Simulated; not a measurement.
# Charge state +2 of C_Mg in MgF2 (P4_2/mnm), part 2 of 2

How does the lattice of MgF2 (P4_2/mnm) respond to C_Mg at charge +2, and which states lie at the filling edge? The model is a cell of 72 host atoms with 1 Mg taken out and 1 C put in.

Plane-wave PAW DFT, PBEsol; relaxation and single points of a defect supercell at fixed charge in a uniform background.

So far: The structure; Relaxation, PBEsol.

## (2) Relaxation, PBEsol (continued)

Level of this step: plane-wave PAW DFT, PBEsol; relaxation of all atoms of a defect supercell at fixed charge in a uniform background; PAW set soft_1.

The steps of the relaxation:

```tsv
step	energy less that of the first step (eV)	largest force component (eV/Å)
1	0.0000	1.4152
2	-1.1720	1.2315
3	-2.2489	0.4259
4	-2.5794	1.7311
5	-3.0400	1.9745
6	-3.6826	1.6322
7	-4.0664	3.1565
8	-4.4068	0.5603
9	-4.3298	1.1040
10	-4.4827	0.1449
11	-4.4930	0.0386
12	-4.4931	0.0288
13	-4.4936	0.0040
```

Relaxation step 9 was tried and not accepted.

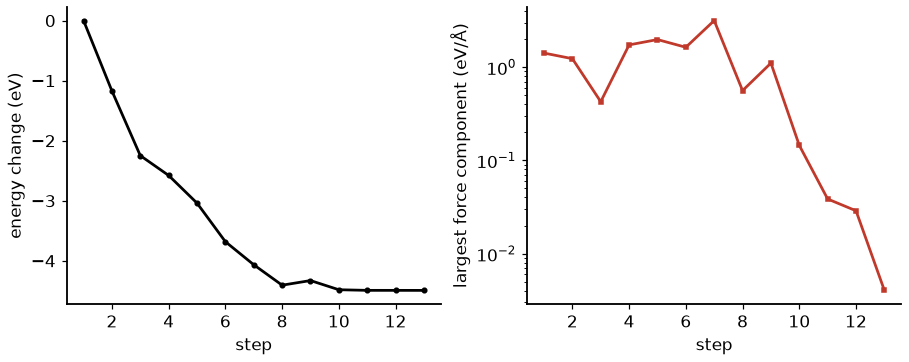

Energy and largest force along the relaxation.

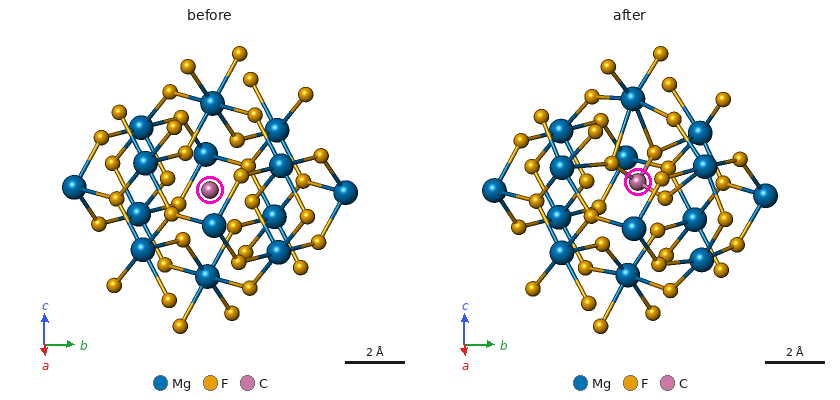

Before and after: the atoms that start within 5 Å of the centre. C68, which moves most, is ringed if it is among them.

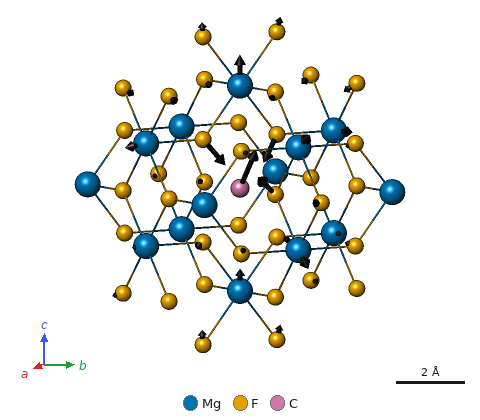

Displacements in the relaxation from the typed sites near the centre, exaggerated, the mean shift taken out; the longest in the cell stands for 0.57 Å.

The atoms that moved most (Å, from the sites as typed, ahead of the random displacement, the mean shift of all atoms taken out):

```tsv
atom	dx	dy	dz	length
C68	0.241	0.240	0.460	0.572
F71	-0.245	-0.247	0.155	0.381
F34	0.221	-0.093	-0.279	0.367
F54	-0.093	0.219	-0.278	0.366
Mg56	-0.002	-0.002	0.269	0.269
Mg67	0.120	0.120	0.112	0.204
Mg61	0.103	0.103	-0.134	0.197
Mg31	-0.131	0.109	-0.025	0.172
```

The largest force component ends at 0.0040 eV/Å, within the tolerance of 0.02 eV/Å. The energy fell by 4.49 eV, counted from the randomly displaced start.

Neighbours of C68 at the end:

```tsv
atom	distance (Å)
F71	1.338
F34	1.354
F54	1.354
F15	2.426
F48	2.461
F28	2.461
Mg56	2.893
F59	3.004
```

Among the atoms that came to bonding distance: F34–C68 1.35 Å (from 2.00); F54–C68 1.35 Å (from 2.00); F71–C68 1.34 Å (from 1.99).

## (3) Single point

The relaxed structure is kept and the sampling changed to a 2×2×2 shifted mesh. This run also reports how far each state near the gap is spread, and the spin density at the nuclei.

The sampling is now a 2×2×2 shifted mesh.

File qp2_M2.point/input.yaml:

```yaml
crystal:
  checkpoint: "../qp2_M2.relax.run"
  host: checkpoint
total_charge: 2
basis:
  ecutwfc: 420
  xc_grid: 2
hamiltonian:
  xc: pbesol
  pseudopotentials: { kind: paw, paw: { folder: soft_1 }, xc_functional: pbe }
kpoints:
  mp_grid: { grid: [2, 2, 2], shift: [0.5, 0.5, 0.5] }
magnetization:
  spin_polarized: true
  initial_magnetization: 2
  spin_locking: { lock_magnetization: hard }
scf:
  occupations: { method: fermi_dirac, width: 0.01 }
  max_iter: 100
output:
  forces: true
  eigenvalues: true
  charged_corrections:
    epsilon: [2.03, 2.03, 2.06]
    static_epsilon: [5.73, 5.73, 4.84]
    defect_position: [0.5, 0.5, 0.666667]
  eigenstates: { localisation: true }
  populations: true
  efg: {}
checkpoint:
  read: "../qp2_M2.relax.run"
  write: "../qp2_M2.point.run"
  compress: false
  write_wavefunctions: false
  write_every: 100000
```

Started as:

```bash
> dft run input.yaml --threads 4 --pin off --max-ram 15073MiB --backend cpu --events-out ev --progress --plain --runs-dir out
```

Numbers of over 12 decimals in the logs are rounded to 6 here.

What it wrote:

```text
[...]
crystal.checkpoint: the structure is that of <dir>, a `relax` run, at its step 13: its result, under pbesol at a charge of 2 e; 72 atoms read, 0 with a starting moment; crystal.structure_sha256 for this input is
[...]
Crystal: 72 atoms, lattice volume = 791.292 Å³
Basis set: ecut = 420 eV, 15483 PW (Γ), exchange–correlation on 128×128×128 points (8 copies of the dense FFT grid, shifted against one another)
Bands: 357, of which v1, the nominal top of the filled ones, is band 284 counted from 1 (283 counted from 0)
Symmetry: 1 space group operations
[...]
k-points: 4 of 8 (time reversal used)
[...]
Stability of the state it starts from, as read at its close in the collinear treatment: not read negative (Ritz values of 1 − χ₀K, real part plus size of imaginary part, from 0.98 to 1.1, by its mixing steps under no symmetry); [...]
Starting moments: Σ|m| = 2 μB on 72 of 72 sites; this step starts from the density that it was given
[...]
iter 1 solved again at ethr=2.01e-7 eV; its pass at ethr=3.10e-3 eV (dr2=1.14e-3 eV) is discarded
[...]
SCF iter  11: F=-82760.941141 eV  HF=-82760.941141 eV  |F-HF|=6.56e-9  |Δ(HF+E_count)|=   6.72e-9  Δρ=1.03e-6 (↑3.91e-7 ↓1.03e-6)  dr2=1.10e-8  dr2_m=1.75e-9  M=2.000 μB ∫|m|=2.092 μB  ethr=2.79e-12  ⟨swp⟩=2.0  Hψ=5144  notcnv=0
SCF 1 converged in 11 iterations: F = -82760.941141 eV  dr2 = 1.10e-8
[...]
SCF converged after 11 iterations
[...]
Magnetization: 2.0000 μB (285.0000 up, 283.0000 down)
Absolute magnetization: 2.0929 μB (∫|ρ↑−ρ↓|, with the PAW one-centre terms)
[...]
Per-site moments (μB) at R_I (Å): [(-0.000170242, 0.822122), (-5.649868556077781e-5, 0.813585), (0.00231521, 0.797023), [... 69 left out ...]
Free energy (F): -82760.941141 eV
[...]
Internal energy: -82760.940731 eV  (E = F + TS)
E sigma→0 (E₀):  -82760.940936 eV
Entropy (-TS):   -0.000410 eV (-0.006 meV/atom)
Fermi energy:    2.930524 (↑ 6.597219, ↓ 2.115964) eV
[...]
--- Forces (eV/Å), atoms counted from 1 ---
  atom   1  Mg     0.00110323     0.00114192    -0.01371368
  atom   2  Mg     0.00143486     0.00049560     0.00185903
  [... 12 atoms left out ...]
  atom  15  F      0.00171154     0.00161036    -0.00946883
  [... 12 atoms left out ...]
  atom  28  F     -0.00469816    -0.00183246     0.00453417
  [... 4 atoms left out ...]
  atom  33  F      0.00063640    -0.00060501    -0.00482125
  atom  34  F     -0.00177804    -0.00193975    -0.00094499
  [... 13 atoms left out ...]
  atom  48  F     -0.00193989    -0.00447478     0.00504592
  [... 5 atoms left out ...]
  atom  54  F     -0.00153352    -0.00122827    -0.00143204
  [... 1 atom left out ...]
  atom  56  Mg    -0.00019368     0.00146357    -0.00055206
  [... 5 atoms left out ...]
  atom  62  Mg     0.00221021     0.00290851    -0.00676900
  [... 5 atoms left out ...]
  atom  68  C      0.00037334     0.00091083     0.00457352
  [... 2 atoms left out ...]
  atom  71  F      0.00037839     0.00126643    -0.00586505
  [... 1 atom left out ...]
  max |Σ_I F_I| component: 6.03e-5 eV/Å
--- PAW observables at the nuclei: V_zz in 10²¹ V/m², potentials from the cell's mean, atoms counted from 1 ---
  [... 28 lines on atoms farther from the defect left out ...]
  atom  15  F  V_zz =    +4.813877   η = 0.3067   by run symmetry: allowed
            electrostatic potential = -735.585446 V   contact ρ = 3116.922858 e/Å³   contact ρ_s (e/Å³): all electrons +0.288058, valence +0.658773
  [... 24 lines on atoms farther from the defect left out ...]
  atom  28  F  V_zz =    +4.329695   η = 0.9435   by run symmetry: allowed
[...]
atom  33  F  V_zz =    -4.268176   η = 0.4468   by run symmetry: allowed
[...]
atom  34  F  V_zz =   +25.731555   η = 0.1660   by run symmetry: allowed
[...]
atom  48  F  V_zz =    +4.333740   η = 0.9429   by run symmetry: allowed
[...]
atom  54  F  V_zz =   +25.728113   η = 0.1662   by run symmetry: allowed
[...]
atom  56  Mg V_zz =    -1.674819   η = 0.0700   by run symmetry: allowed
[...]
atom  62  Mg V_zz =    +0.207487   η = 0.8496   by run symmetry: allowed
[...]
atom  68  C  V_zz =    -5.153060   η = 0.0402   by run symmetry: allowed
[...]
atom  71  F  V_zz =   +26.290957   η = 0.1381   by run symmetry: allowed
[...]
F Makov-Payne    = n/a  (the rows are of the electrons' constant alone; dft place-levels tells what screens the charge)
[...]
--- Band table (eV; the first three rows and the last of 8) ---
[...]
[... further k-points left out ...]
--- Löwdin populations: 72 sites ---
  site symbol       q [e]    m [muB]
     0     Mg      8.3395    -0.0004
     1     Mg      8.3384    -0.0001
  [... 12 atoms left out ...]
    14      F      7.6177     0.2068
  [... 12 atoms left out ...]
    27      F      7.6386     0.1857
  [... 4 atoms left out ...]
    32      F      7.7661     0.0114
    33      F      7.2195     0.0423
  [... 13 atoms left out ...]
    47      F      7.6385     0.1858
  [... 5 atoms left out ...]
    53      F      7.2196     0.0423
  [... 1 atom left out ...]
    55     Mg      8.3375     0.0085
  [... 5 atoms left out ...]
    61     Mg      8.3364    -0.0013
  [... 5 atoms left out ...]
    67      C      3.1717     0.7353
  [... 2 atoms left out ...]
    70      F      7.2023     0.0454
  [... 1 atom left out ...]
  spilling = 0.004298 (of n_electrons = 568.000000)
```

It took 4.1 min on 4 threads of Arm Neoverse V1, shared host; peak memory 5.3 GiB.

The column dr2 measures how far the density is from self-consistency, as an energy; F and HF (Harris–Foulkes) agree once it is small.

Under PBEsol at a 2×2×2 shifted mesh the largest force component on this structure is 0.01 eV/Å.

From eigenstates.tsv, first k-point; energies on the run's zero. The participation number counts the atoms that a state is spread over, of 72; bands count from 0.

```tsv
spin	band	energy (eV)	occupation	participation	largest share on	share
down	277	1.826	1.00	27.3	F11	0.09
down	278	1.896	1.00	16.5	F47	0.13
down	279	1.901	1.00	21.3	F28	0.10
down	280	1.957	1.00	12.6	F15	0.16
down	281	2.013	1.00	15.7	F15	0.16
down	282	2.039	1.00	7.3	F28	0.24
down	283	2.182	0.00	11.8	F15	0.17
down	284	6.035	0.00	2.6	C68	0.60
down	285	9.552	0.00	62.7	Mg56	0.03
down	286	10.570	0.00	42.7	Mg56	0.07
down	287	10.644	0.00	44.0	C68	0.04
up	279	1.794	1.00	17.9	F47	0.09
up	280	1.817	1.00	21.2	F11	0.14
up	281	1.842	1.00	20.8	F17	0.12
up	282	1.858	1.00	16.4	F47	0.14
up	283	2.029	1.00	32.6	F11	0.06
up	284	3.690	1.00	3.4	C68	0.51
up	285	9.501	0.00	60.6	Mg56	0.03
up	286	10.503	0.00	40.1	Mg56	0.06
up	287	10.517	0.00	27.2	C68	0.12
up	288	10.829	0.00	46.5	F71	0.06
up	289	11.404	0.00	14.2	C68	0.23
```

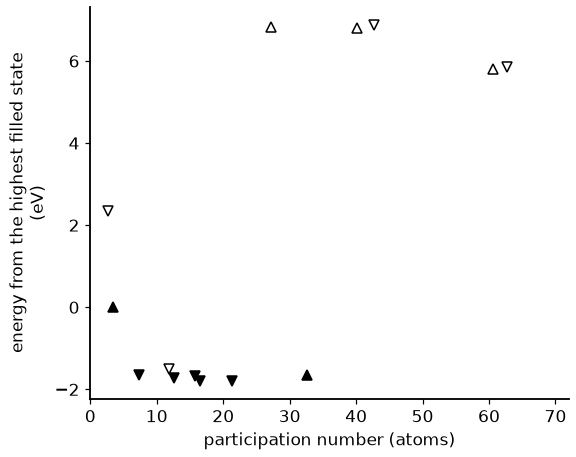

States next to the filling edge at the first k-point: energy against spread. Filled marks are occupied, open marks empty; triangles up and down are the spins.

Under PBEsol at the first k-point of a 2×2×2 shifted mesh, the highest filled state is spin up, spread over 3 of 72 atoms, and the lowest empty one, 1.51 eV below it, is spin down, spread over 12 of 72 atoms.

Löwdin populations of the atoms near the centre, and their excess over far atoms of the same element, which can also hold differences between inequivalent host sites (the log counts sites from 0):

```tsv
atom	distance from the centre (Å)	electrons	excess
C68	0.57	3.172	-
F71	1.65	7.202	-0.561
F34	1.65	7.220	-0.544
F54	1.65	7.220	-0.544
F15	2.05	7.618	-0.146
F28	2.08	7.639	-0.125
F48	2.08	7.638	-0.125
Mg62	2.91	8.336	-0.003
```

The largest moments in the atoms' spheres: C68 0.30, F15 0.19, F48 0.17, F28 0.17, F45 0.05, F27 0.05 μB.

Isotropic hyperfine couplings from the contact spin densities (Fermi contact term with core polarisation, no dipolar part), the largest:

```tsv
atom	isotope	distance from the centre (Å)	contact spin density (e/Å³)	A (MHz)
C68	13C	0.57	6.76	562.8
F71	19F	1.65	0.567	176.8
F54	19F	1.65	0.536	167.0
F34	19F	1.65	0.535	166.9
F15	19F	2.05	0.288	89.8
F48	19F	2.08	0.249	77.5
F28	19F	2.08	0.248	77.4
F59	19F	3.58	0.0318	9.9
F45	19F	4.69	0.0164	5.1
F27	19F	4.68	0.0164	5.1
```

From the caveats of place-levels on the PBEsol run of this state at a 2×2×2 shifted mesh, each cut to its opening words:

- charge +2 (2 μB): it parts from the run at its places by a charge that spreads by about 1.7 Å along one vector (1.6 Å or more is wide), by the spins about the atoms, where the [...]
- charge +2 (2 μB): its alignment with the host at atomic sites is doubtful: the mean over the far sites moves by +0.1324 eV from their farther parts to their nearer, more than [...]
- charge +2 (2 μB): the far atoms show a dipole or second moment of the defect's charge, for which the correction takes or leaves out 0.054 eV: further moments aren't read, and [...]
- charge +2 (2 μB): its displacements don't fall off away from the defect: farther atoms stand 0.032 Å off the host's places
- charge +2 (2 μB): its moments are held at its close (magnetization.spin_locking), by a field of 0.759 eV a Bohr magneton, and its energy and levels are of the state that this [...]

## (4) What came out

| Quantity | Value |
| --- | --- |
| charge | +2 |
| total moment | 2.00 μB, locked in the input |
| energy over the lowest state of this charge, uncorrected | 3.84 eV |
| energy gained in the first finished relaxation of this state as set up | 4.49 eV, from the randomly displaced start |
| largest displacement from the ideal sites | 0.57 Å |
| neighbours of C68 | F 1.34, F 1.35, F 1.35, F 2.43, F 2.46, F 2.46 Å |
| correction by place-levels, image charge and alignment (PBEsol) | 1.04 eV |
| move of C68 off its site | 0.57 Å |
| highest filled state at the first k-point | spin up, spread over 3 of 72 atoms |
| lowest empty state at the first k-point | 1.51 eV below it, spin down, spread over 12 of 72 atoms |
| largest moment in an atom's sphere | 0.30 μB on C68 |
| largest contact hyperfine coupling | 563 MHz (13C, C68) |

In words: At charge +2 the cell relaxes by 4.49 eV from its start (a figure that depends in part on that start) in its first finished relaxation; after the last one (PBEsol) atoms stand up to 0.57 Å from the ideal sites; at the first k-point the highest filled state is spread over 3 of 72 atoms and the lowest empty one lies 1.51 eV below it. place-levels (PBEsol) holds charge +2 at 0 μB (lowest) and 2 μB (3.67 eV over the lowest), and puts (+2/+1) at 2.79 eV above the valence top, with a gap of 6.89 eV. Another run of this charge, with another spin or start, lies 3.84 eV lower under PBEsol at a 2×2×2 shifted mesh, so this is not the ground state. The energy fell by 4.494 eV from the randomly displaced start; against the sites as typed, C68 ends farthest off, by 0.57 Å, once the mean shift is taken out. What this leaves open: PBEsol makes the gap too small and tends to spread out bound carriers.

[Logs are printed without paths, hosts, clocks, repeated set-up lines and the standing remarks that a program may print on its own settings, such as how far it seeks lower states.]

[Hosts, paths, dates, database ids (printed as entryN), source tags and the programs' standing remarks are cut or masked in the printed files.]

[A defect's name tells the site on which it was built; relaxed atoms can leave that site.]

[For some hosts the program warned that the k-mesh of the response run may be too coarse for force constants and the static dielectric constant; such warnings are not shown here.]
